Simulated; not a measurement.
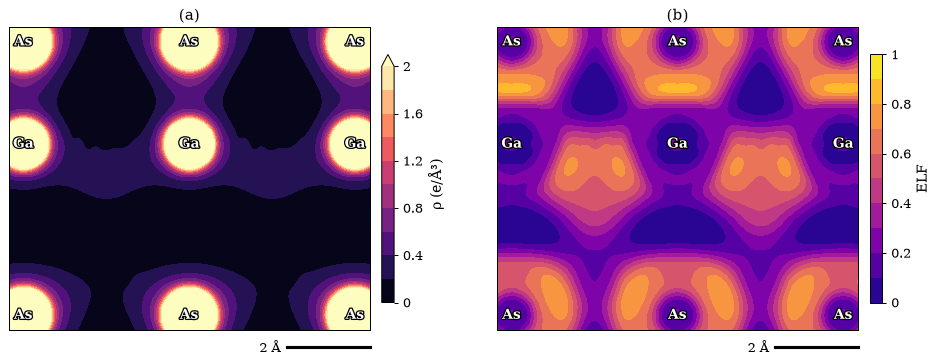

GaAs. (a) valence electron density; (b) ELF on the (100) plane of the conventional cell.

Space group P6₃mc; a structure from a database of computed crystals, not necessarily the ambient phase; computed pressure about −2 GPa in this cell.

Method: Kohn-Sham DFT of a periodic cell, r2SCAN50, built-in PAW.

> Read the bonding off the picture.

The section cuts through As and Ga sites. Ga–As (2.46 Å): the density is about 0.49 e/Å³ at the midpoint; the ELF peaks at about 0.85 between the atoms: localised, covalent bonding. Between the atoms the lowest density in this plane is 0.03 e/Å³.

> Metal or insulator at this level of theory?

It is gapped, with a Kohn–Sham gap of 3.6 eV on the k-point mesh, an upper bound to the gap of this method.

The r2SCAN50 band structure behind this (4 atoms in its input) took 16 min of wall time on 2 threads of Arm Neoverse N1, with a peak memory of 2 GiB. The host was shared, and the program was a development build.
